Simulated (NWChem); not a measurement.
**Run report: SiH₂, NMR shielding calculation (part 1 of 2)**

The run: NMR shielding calculation of SiH₂, SMILES [SiH2]. Method and program: BLYP/SBKJC-VDZ, RKS, dispersion D2, core potentials SBKJC-VDZ, SMD solvent water (NWChem 7.3.0).

The geometry comes from this level: PBE0-D4/def2-TZVP.

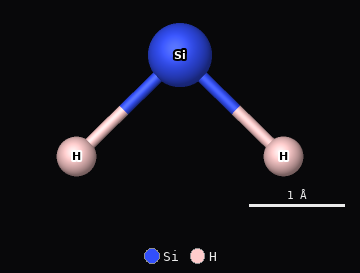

Figure 1. The structure as given in the input (ball-and-stick view, seen on its broad side).

### Input file
```
start nw
memory 2200 mb

geometry units atomic noautosym nocenter noautoz
Si    -0.92823347     0.88552566    -0.40364550
H      1.58793686     1.09339554     0.98738190
H     -0.65970339    -1.97892120    -0.58373640
end

basis spherical bse
Si library SBKJC-VDZ
H library SBKJC-VDZ
end

ecp bse
Si library SBKJC-VDZ
end

cosmo
do_cosmo_smd true
solvent water
end

dft
xc becke88 lyp
disp vdw 2
grid fine
convergence energy 1e-05
direct
mulliken
end

property
shielding
end

task dft property
```

Hardware: 1 thread of AMD EPYC (Zen 3), 24 GiB of memory available, shared host.

Command:
```bash
nwchem nw.nw > nw.out
```

### Log
```
Northwest Computational Chemistry Package (NWChem) 7.3.0
             --------------------------------------------------------

           Job information
           ---------------

    nwchem branch   = 7.3.0
    use scalapack   = T
    input           = nw.nw
    prefix          = nw.
    data base       = ./nw.db
    status          = startup
    nproc           =        1

           Memory information
           ------------------

    heap     =     72089594 doubles =      550.0 Mbytes
    stack    =     72089599 doubles =      550.0 Mbytes
    global   =    144179200 doubles =     1100.0 Mbytes (distinct from heap & stack)
    total    =    288358393 doubles =     2200.0 Mbytes
    verify   = yes
    hardfail = no

           Directory information
           ---------------------

  0 permanent = .
  0 scratch   = .

                                NWChem Input Module
                                -------------------

                             Geometry "geometry" -> ""
                             -------------------------

 Output coordinates in a.u. (scale by  1.000000000 to convert to a.u.)

  No.       Tag          Charge          X              Y              Z
 ---- ---------------- ---------- -------------- -------------- --------------
    1 Si                  14.0000    -0.92823347     0.88552566    -0.40364550
    2 H                    1.0000     1.58793686     1.09339554     0.98738190
    3 H                    1.0000    -0.65970339    -1.97892120    -0.58373640

      Atomic Mass
      -----------

      Si                27.976930
      H                  1.007825

 Effective nuclear repulsion energy (a.u.)       9.9562460474

            Nuclear Dipole moment (a.u.)
            ----------------------------
        X                 Y               Z
 ---------------- ---------------- ----------------
   -12.0670351100    11.5118335800    -5.2473915000

            XYZ format geometry
            -------------------
     3
 geometry
 Si                   -0.49120003     0.46860003    -0.21360002
 H                     0.84030006     0.57860004     0.52250004
 H                    -0.34910003    -1.04720008    -0.30890002

 ==============================================================================
                                internuclear distances
 ------------------------------------------------------------------------------
       center one      |      center two      | atomic units |       a.u.
 ------------------------------------------------------------------------------
    2 H                |   1 Si               |     2.88258  |     2.88258
    3 H                |   1 Si               |     2.88264  |     2.88264
 ------------------------------------------------------------------------------
                         number of included internuclear distances:          2
 ==============================================================================

 ==============================================================================
                                 internuclear angles
 ------------------------------------------------------------------------------
        center 1       |       center 2       |       center 3       |  degrees
 ------------------------------------------------------------------------------
    2 H                |   1 Si               |   3 H                |    91.17
 ------------------------------------------------------------------------------
                            number of included internuclear angles:          1
 ==============================================================================

                      Basis "ao basis" -> "" (spherical)
                      -----
  [basis functions not shown]

 Summary of "ao basis" -> "" (spherical)
 ------------------------------------------------------------------------------
       Tag                 Description            Shells   Functions and Types
 ---------------- ------------------------------  ------  ---------------------
 Si                        SBKJC-VDZ                 4        8   2s2p
 H                         SBKJC-VDZ                 2        2   2s

                 ECP       "ecp basis" -> "" (cartesian)
                -----
  [basis functions not shown]

                              NWChem Property Module
                              ----------------------

  itol2e modified to match energy
  convergence criterion.

                                 NWChem DFT Module
                                 -----------------

 Summary of "ao basis" -> "ao basis" (spherical)
 ------------------------------------------------------------------------------
       Tag                 Description            Shells   Functions and Types
 ---------------- ------------------------------  ------  ---------------------
 Si                        SBKJC-VDZ                 4        8   2s2p
 H                         SBKJC-VDZ                 2        2   2s

 in cosmo_initialize ...
 calling solv_data for solv:h2o

 solvent parameters
 solvname_short: h2o
 solvname_long:  water
 dielec:       78.4000
 dielecinf:     1.7769
 aqueous SMD model solvent descriptors
 dielec:       78.4000
 sola:          0.8200

          ---------------
          -cosmo- solvent
          ---------------
 Cosmo: York-Karplus, doi: 10.1021/jp992097l
 dielectric constant -eps-     =  78.40
 screen = (eps-1)/(eps    )    =   0.98724
 surface charge correction     = lagrangian

   van der Waals surface
 --------------------------

 ---------- ATOMIC COORDINATES (A.U.) ------------ VDWR(ANG.) --
     1   -0.92823347    0.88552566   -0.40364550     2.470
     2    1.58793686    1.09339554    0.98738190     1.200
     3   -0.65970339   -1.97892120   -0.58373640     1.200
 number of segments per atom =        128
 number of   points per atom =        128
 atom (   nspa,  nppa )
 ----------------------
    1 (    120,     0 )       0
    2 (     35,     0 )       0
    3 (     34,     0 )       0
 number of -cosmo- surface points =      189
 molecular surface =     77.129 angstrom**2
 molecular volume  =     63.268 angstrom**3
 -lineq- algorithm             =   0
 -bem- low  level              =   3
 -bem- from -octahedral-
 gaussian surface charge width =   4.50000
 degree of switching           =   1.00000
 switching function tolerance  =   0.00010
 atomic radii =
 --------------
    1  4.000  2.470
    2  1.000  1.200
    3  1.000  1.200
 ...... end of -cosmo- initialization ......

 nat:                     3
 ixmem:                   608
 calling mnsol_interface()
 G(SMD-CDS) energy (kcal/mol)  =     1.129
 SMD-CDS SASA (angstrom**2)    =    85.145

  Caching 1-el integrals
  itol2e modified to match energy
  convergence criterion.

            General Information
            -------------------
          SCF calculation type: DFT
          Wavefunction type:  closed shell.
          No. of atoms     :     3
          No. of electrons :     6
           Alpha electrons :     3
            Beta electrons :     3
          Charge           :     0
          Spin multiplicity:     1
          Use of symmetry is: off; symmetry adaption is: off
          Maximum number of iterations:  50
          This is a Direct SCF calculation.
          AO basis - number of functions:    12
                     number of shells:     8
          Convergence on energy requested:  1.00D-07
          Convergence on density requested:  1.00D-05
          Convergence on gradient requested:  5.00D-04

              XC Information
              --------------
                    Becke 1988 Exchange Functional  1.000
              Lee-Yang-Parr Correlation Functional  1.000

             Grid Information
             ----------------
          Grid used for XC integration:  fine
          Radial quadrature: Mura-Knowles
          Angular quadrature: Lebedev.
          Tag              B.-S. Rad. Rad. Pts. Rad. Cut. Ang. Pts.
          ---              ---------- --------- --------- ---------
          Si                  1.10      123           7.0       770
          H                   0.35       60           7.0       590
          Grid pruning is: on
          Number of quadrature shells:   243
          Spatial weights used:  Erf1

          Convergence Information
          -----------------------
          Convergence aids based upon iterative change in
          total energy or number of iterations.
          Levelshifting, if invoked, occurs when the
          HOMO/LUMO gap drops below (HL_TOL):  1.00D-02
          DIIS, if invoked, will attempt to extrapolate
          using up to (NFOCK): 10 stored Fock matrices.

                    Damping( 0%)  Levelshifting(0.5)       DIIS
                  --------------- ------------------- ---------------
          dE  on:    start            ASAP                start
          dE off:    2 iters         50 iters            50 iters

      Screening Tolerance Information
      -------------------------------
          Density screening/tol_rho:  1.00D-11
          AO Gaussian exp screening on grid/accAOfunc:  16
          CD Gaussian exp screening on grid/accCDfunc:  20
          XC Gaussian exp screening on grid/accXCfunc:  20
          Schwarz screening/accCoul:  1.00D-08

      Dispersion Parameters
      ---------------------

          s6 scale factor :        1.200000000000
              vdW contrib :       -0.000523037628

      Superposition of Atomic Density Guess
      -------------------------------------

 Sum of atomic energies:          -5.29149513

      Non-variational initial energy
      ------------------------------

 Total energy =      -4.442946
 1-e energy   =     -12.374425
 2-e energy   =       4.913391
 HOMO         =      -0.230082
 LUMO         =      -0.090295

   Time after variat. SCF:      0.1

     ---------------------------------------------
      Total Density - Mulliken Population Analysis
     ---------------------------------------------

    Atom       Charge   Shell Charges
 -----------   ------   -------------------------------------------------------
    1 Si   4     3.67   1.42  1.38  0.38  0.49
    2 H    1     1.17   0.41  0.76
    3 H    1     1.17   0.41  0.76
   Time prior to 1st pass:      0.1

 Grid_pts file          = ./nw.gridpts.0
 Record size in doubles =  12289        No. of grid_pts per rec  =   3070
 Max. records in memory =     68        Max. recs in file   = *********

           Memory utilization after 1st SCF pass:
           Heap Space remaining (MW):       37.70            37696266
          Stack Space remaining (MW):       72.09            72089396

   convergence    iter        energy       DeltaE   RMS-Dens  Diis-err    time
 ---------------- ----- ----------------- --------- --------- ---------  ------
     COSMO gas phase
 d= 0,ls=0.0,diis     1     -4.9289847839 -7.95D+00  2.90D-02  2.77D-02     0.2
 d= 0,ls=0.0,diis     2     -4.9345416748 -5.56D-03  1.18D-02  4.38D-03     0.2
 d= 0,ls=0.0,diis     3     -4.9357288443 -1.19D-03  3.14D-03  5.08D-04     0.3
 d= 0,ls=0.0,diis     4     -4.9358718624 -1.43D-04  3.07D-04  5.74D-06     0.3
 d= 0,ls=0.0,diis     5     -4.9358735099 -1.65D-06  2.30D-06  1.06D-10     0.4
 d= 0,ls=0.0,diis     6     -4.9358735099 -3.78D-11  3.20D-07  2.02D-12     0.4

           Memory utilization after 1st SCF pass:
           Heap Space remaining (MW):       37.70            37695474
          Stack Space remaining (MW):       72.09            72089396

   convergence    iter        energy       DeltaE   RMS-Dens  Diis-err    time
 ---------------- ----- ----------------- --------- --------- ---------  ------
     COSMO solvation phase
 d= 0,ls=0.0,diis     1     -4.9380956235 -2.22D-03  7.82D-03  3.43D-04     0.5
 d= 0,ls=0.0,diis     2     -4.9382759215 -1.80D-04  8.48D-04  3.15D-05     0.5
 d= 0,ls=0.0,diis     3     -4.9382829693 -7.05D-06  2.93D-04  4.59D-06     0.6
 d= 0,ls=0.0,diis     4     -4.9382842187 -1.25D-06  4.42D-05  9.57D-08     0.6
 d= 0,ls=0.0,diis     5     -4.9382842470 -2.83D-08  2.74D-06  2.25D-10     0.7

         Total DFT energy =       -4.938284246964
      One electron energy =      -12.699029366507
           Coulomb energy =        6.504942865331
    Exchange-Corr. energy =       -1.758701708746
 Nuclear repulsion energy =        3.018088548743

    Dispersion correction =       -0.000523037628

             COSMO energy =       -0.003061548158

 Numeric. integr. density =        6.000000560931

     Total iterative time =      0.6s

                                COSMO-SMD solvation results
                                ---------------------------
```

Run time: the NWChem run behind this (3 atoms in its input) needed 1.6 s of wall time on one thread of AMD EPYC 7B13 (Zen 3). The machine was shared, so the time is rough.
